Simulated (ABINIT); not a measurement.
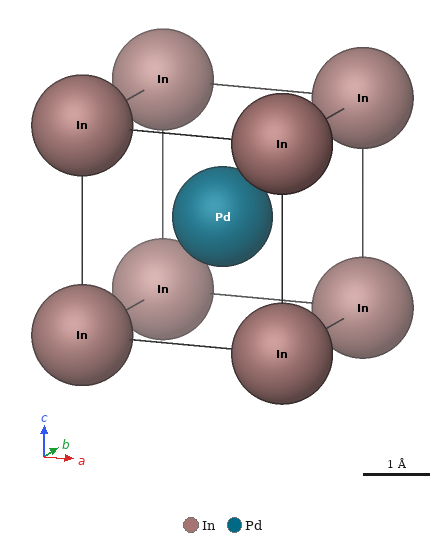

The structure as given in the input (spheres-only view of the cell of the calculation, seen slightly off an axis). An atom can appear more than once, as a periodic image.

## Positron calculation of InPd (part 1 of 2)

- system: InPd (Pm-3m, 2 atoms in the cell)
- method: Kohn-Sham DFT of a periodic cell, PBE, JTH PAW PBE v2.0, no spin polarisation (ABINIT 10.8.3)

The structure derives from a Materials Project entry.

## Log
```
.Version 10.8.3 of ABINIT
 DATASET    1 : space group Pm -3 m (#221); Bravais cP (primitive cubic)
================================================================================
 Values of the parameters that define the memory need for DATASET  1.
     intxc =       0    ionmov =       0      iscf =      17    lmnmax =      18
     lnmax =       6     mgfft =      24  mpssoang =       3    mqgrid =    3001
     natom =       2  nloc_mem =       2    nspden =       1   nspinor =       1
    nsppol =       1      nsym =      48    n1xccc =       1    ntypat =       2
    occopt =       7   xclevel =       2
       mpw =         736          nfft =       13824          nkpt =          20
 PAW method is used; the additional fine FFT grid is defined by:
   mgfftf=        32    nfftf =     32768
================================================================================
================================================================================

 DATASET    2 : space group Pm -3 m (#221); Bravais cP (primitive cubic)
================================================================================
 Values of the parameters that define the memory need for DATASET  2.
     intxc =       0    ionmov =       0      iscf =      17    lmnmax =      18
     lnmax =       6     mgfft =      24  mpssoang =       3    mqgrid =    3001
     natom =       2  nloc_mem =       2    nspden =       1   nspinor =       1
    nsppol =       1      nsym =      48    n1xccc =       1    ntypat =       2
    occopt =       2   xclevel =       2
       mpw =         370          nfft =       13824          nkpt =           1
 PAW method is used; the additional fine FFT grid is defined by:
   mgfftf=        32    nfftf =     32768
================================================================================
================================================================================

--------------------------------------------------------------------------------
------------- Echo of variables that govern the present computation ------------
--------------------------------------------------------------------------------
 -outvars: echo values of preprocessed input variables --------
            acell      1.0000000000E+00  1.0000000000E+00  1.0000000000E+00 Bohr
              amu      1.14820000E+02  1.06420000E+02
             ecut      1.60000000E+01 Hartree
           getden1          0
           getden2          1
              ixc          11
      ixcpositron1          1
      ixcpositron2          3
           jdtset        1    2
           kptopt1          1
           kptopt2          0
         kptrlatt        6    0    0      0    6    0      0    0    6
          kptrlen1     3.70977969E+01
          kptrlen2     3.00000000E+01
            natom           2
            nband1         20
            nband2          1
           ndtset           2
            ngfft          24      24      24
          ngfftdg          32      32      32
             nkpt1         20
             nkpt2          1
            nline1          4
            nline2         10
           nnsclo1          0
           nnsclo2          2
            nstep          80
             nsym          48
           ntypat           2
           occopt1          7
           occopt2          2
        optforces1          2
        optforces2          0
        optstress1          1
        optstress2          0
        pawecutdg      3.20000000E+01 Hartree
         positron1          0
         positron2          1
           prtden1          1
           prtden2          0
        prtebands           0
           prteig           0
            prtwf           0
            rprim      6.1829661455E+00  0.0000000000E+00  0.0000000000E+00
                       0.0000000000E+00  6.1829661455E+00  0.0000000000E+00
                       0.0000000000E+00  0.0000000000E+00  6.1829661455E+00
           shiftk1     0.00000000E+00  0.00000000E+00  0.00000000E+00
           shiftk2     5.00000000E-01  5.00000000E-01  5.00000000E-01
          spgroup         221
           toldfe1     0.00000000E+00 Hartree
           toldfe2     1.00000000E-07 Hartree
           tolvrs1     1.00000000E-10
           tolvrs2     0.00000000E+00
           tsmear1     7.34986444E-03 Hartree
           tsmear2     1.00000000E-02 Hartree
            typat      1  2
           useylm           1
           xangst      0.0000000000E+00  0.0000000000E+00  0.0000000000E+00
                       1.6359423889E+00  1.6359423889E+00  1.6359423889E+00
            xcart      0.0000000000E+00  0.0000000000E+00  0.0000000000E+00
                       3.0914830728E+00  3.0914830728E+00  3.0914830728E+00
             xred      0.0000000000E+00  0.0000000000E+00  0.0000000000E+00
                       5.0000000000E-01  5.0000000000E-01  5.0000000000E-01
            znucl       49.00000   46.00000

================================================================================

 chkinp: Checking input parameters for consistency, jdtset=   1.

 chkinp: Checking input parameters for consistency, jdtset=   2.

================================================================================
== DATASET  1 ==================================================================

--- !DatasetInfo
iteration_state: {dtset: 1, }
dimensions: {natom: 2, nkpt: 20, mband: 20, nsppol: 1, nspinor: 1, nspden: 1, mpw: 736, }
cutoff_energies: {ecut:  16.0, pawecutdg:  32.0, }
electrons: {nelect:   3.10000000E+01, charge:   0.00000000E+00, occopt:   7.00000000E+00, tsmear:   7.34986444E-03, }
meta: {optdriver: 0, ionmov: 0, optcell: 0, iscf: 17, paral_kgb: 0, }
...

 Exchange-correlation functional for the present dataset will be:
  GGA: Perdew-Burke-Ernzerhof functional - ixc=11
  J.P.Perdew, K.Burke, M.Ernzerhof, PRL 77, 3865 (1996)

 Real(R)+Recip(G) space primitive vectors, cartesian coordinates (Bohr,Bohr^-1):
 R(1)=  6.1829661  0.0000000  0.0000000  G(1)=  0.1617347  0.0000000  0.0000000
 R(2)=  0.0000000  6.1829661  0.0000000  G(2)=  0.0000000  0.1617347  0.0000000
 R(3)=  0.0000000  0.0000000  6.1829661  G(3)=  0.0000000  0.0000000  0.1617347
 Unit cell volume ucvol=  2.3636905E+02 bohr^3
 Angles (23,13,12)=  9.00000000E+01  9.00000000E+01  9.00000000E+01 degrees

 Coarse grid specifications (used for wave-functions):

 getcut: wavevector=  0.0000  0.0000  0.0000  ngfft=  24  24  24
         ecut(hartree)=     16.000   => boxcut(ratio)=   2.15570

 Fine grid specifications (used for densities):

 getcut: wavevector=  0.0000  0.0000  0.0000  ngfft=  32  32  32
         ecut(hartree)=     32.000   => boxcut(ratio)=   2.03242

--- Pseudopotential description ------------------------------------------------
- pspini: atom type   1  psp file is ./In.GGA_PBE-JTH.xml
 Pseudopotential format is: paw10
 basis_size (lnmax)=  6 (lmn_size= 18), orbitals=   0   0   1   1   2   2
 Spheres core radius: rc_sph= 2.50644782
 Shapefunction is BESSEL type: shapef(r,l)=aa(1,l)*jl(q(1,l)*r)+aa(2,l)*jl(q(2,l)*r)
 Radius for shape functions =  1.40569481
 Compensation charge density is not taken into account in XC energy/potential

- pspini: atom type   2  psp file is ./Pd.GGA_PBE-JTH.xml
 Pseudopotential format is: paw10
 basis_size (lnmax)=  6 (lmn_size= 18), orbitals=   0   0   1   1   2   2
 Spheres core radius: rc_sph= 2.51164926
 Shapefunction is SIN type: shapef(r)=[sin(pi*r/rshp)/(pi*r/rshp)]**2
 Radius for shape functions =  2.51164926
 Compensation charge density is not taken into account in XC energy/potential

   2.20668918E+03                                ecore*ucvol(ha*bohr**3)
--------------------------------------------------------------------------------

================================================================================

--- !BeginCycle
iteration_state: {dtset: 1, }
solver: {iscf: 17, nstep: 80, nline: 4, wfoptalg: 10, }
tolerances: {tolvrs: 1.00E-10, }
...

     iter   Etot(hartree)      deltaE(h)  residm     nres2
 ETOT  1  -178.63900607096    -1.786E+02 6.674E+01 7.248E+01
 ETOT  2  -187.19971219498    -8.561E+00 8.536E-02 5.555E+01
 ETOT  3  -186.93671983019     2.630E-01 9.463E-02 1.441E+01
 ETOT  4  -186.91034031949     2.638E-02 6.970E-02 5.878E+00
 ETOT  5  -186.89214030617     1.820E-02 2.028E-02 1.506E+00
 ETOT  6  -186.88834367044     3.797E-03 9.819E-03 1.971E-01
 ETOT  7  -186.88871038301    -3.667E-04 2.342E-03 1.901E-01
 ETOT  8  -186.88824431796     4.661E-04 1.700E-03 1.050E-01
 ETOT  9  -186.88769338239     5.509E-04 7.707E-04 2.285E-02
 ETOT 10  -186.88764607869     4.730E-05 6.083E-04 5.741E-03
 ETOT 11  -186.88764622866    -1.500E-07 1.961E-04 5.083E-03
 ETOT 12  -186.88763202344     1.421E-05 1.350E-04 2.308E-05
 ETOT 13  -186.88763251326    -4.898E-07 5.119E-05 6.140E-05
 ETOT 14  -186.88763250308     1.018E-08 3.098E-05 2.091E-05
 ETOT 15  -186.88763251695    -1.387E-08 2.592E-05 1.325E-05
 ETOT 16  -186.88763251621     7.409E-10 1.689E-05 3.730E-06
 ETOT 17  -186.88763250848     7.726E-09 1.753E-05 5.581E-07
 ETOT 18  -186.88763250887    -3.811E-10 1.260E-05 3.731E-08
 ETOT 19  -186.88763250917    -3.060E-10 1.445E-05 1.938E-08
 ETOT 20  -186.88763250918    -1.083E-11 1.083E-05 8.385E-09
 ETOT 21  -186.88763250914     4.192E-11 1.301E-05 6.194E-10
 ETOT 22  -186.88763250915    -5.798E-12 9.896E-06 3.114E-10
 ETOT 23  -186.88763250915    -5.912E-12 1.214E-05 3.453E-11

 At SCF step   23       nres2   =  3.45E-11 < tolvrs=  1.00E-10 =>converged.

 Cartesian components of stress tensor (hartree/bohr^3)
  sigma(1 1)= -7.75647945E-05  sigma(3 2)=  0.00000000E+00
  sigma(2 2)= -7.75647945E-05  sigma(3 1)=  0.00000000E+00
  sigma(3 3)= -7.75647945E-05  sigma(2 1)=  0.00000000E+00

--- !ResultsGS
iteration_state: {dtset: 1, }
comment   : Summary of ground state results
lattice_vectors:
- [  6.1829661,   0.0000000,   0.0000000, ]
- [  0.0000000,   6.1829661,   0.0000000, ]
- [  0.0000000,   0.0000000,   6.1829661, ]
lattice_lengths: [   6.18297,    6.18297,    6.18297, ]
lattice_angles: [ 90.000,  90.000,  90.000, ] # degrees, (23, 13, 12)
lattice_volume:   2.3636905E+02
convergence: {deltae: -5.912E-12, res2:  3.453E-11, residm:  1.214E-05, diffor: null, }
etotal    :  -1.86887633E+02
entropy   :   0.00000000E+00
fermie    :   3.72354832E-01
cartesian_stress_tensor: # hartree/bohr^3
- [ -7.75647945E-05,   0.00000000E+00,   0.00000000E+00, ]
- [  0.00000000E+00,  -7.75647945E-05,   0.00000000E+00, ]
- [  0.00000000E+00,   0.00000000E+00,  -7.75647945E-05, ]
pressure_GPa:   2.2820E+00
xred      :
- [  0.0000E+00,   0.0000E+00,   0.0000E+00, In]
- [  5.0000E-01,   5.0000E-01,   5.0000E-01, Pd]
cartesian_forces: # hartree/bohr
- [ -0.00000000E+00,  -0.00000000E+00,  -0.00000000E+00, ]
- [ -0.00000000E+00,  -0.00000000E+00,  -0.00000000E+00, ]
force_length_stats: {min:   0.00000000E+00, max:   0.00000000E+00, mean:   0.00000000E+00, }
...

 Integrated electronic density in atomic spheres:
 ------------------------------------------------
 Atom  Sphere_radius  Integrated_density
    1        2.50645         11.20960764
    2        2.51165         16.90564409

================================================================================

 ----iterations are completed or convergence reached----

 Mean square residual over all n,k,spin=   34.896E-09; max=  12.135E-06
 reduced coordinates (array xred) for    2 atoms
       0.000000000000      0.000000000000      0.000000000000
       0.500000000000      0.500000000000      0.500000000000
 rms dE/dt=  0.0000E+00; max dE/dt=  0.0000E+00; dE/dt below (all hartree)
    1       0.000000000000      0.000000000000      0.000000000000
    2       0.000000000000      0.000000000000      0.000000000000

 cartesian coordinates (angstrom) at end:
    1      0.00000000000000     0.00000000000000     0.00000000000000
    2      1.63594238888184     1.63594238888184     1.63594238888184

 cartesian forces (hartree/bohr) at end:
    1     -0.00000000000000    -0.00000000000000    -0.00000000000000
    2     -0.00000000000000    -0.00000000000000    -0.00000000000000
 frms,max,avg= 0.0000000E+00 0.0000000E+00   0.000E+00  0.000E+00  0.000E+00 h/b
```

Command: `abinit run.abi > log 2>&1`.
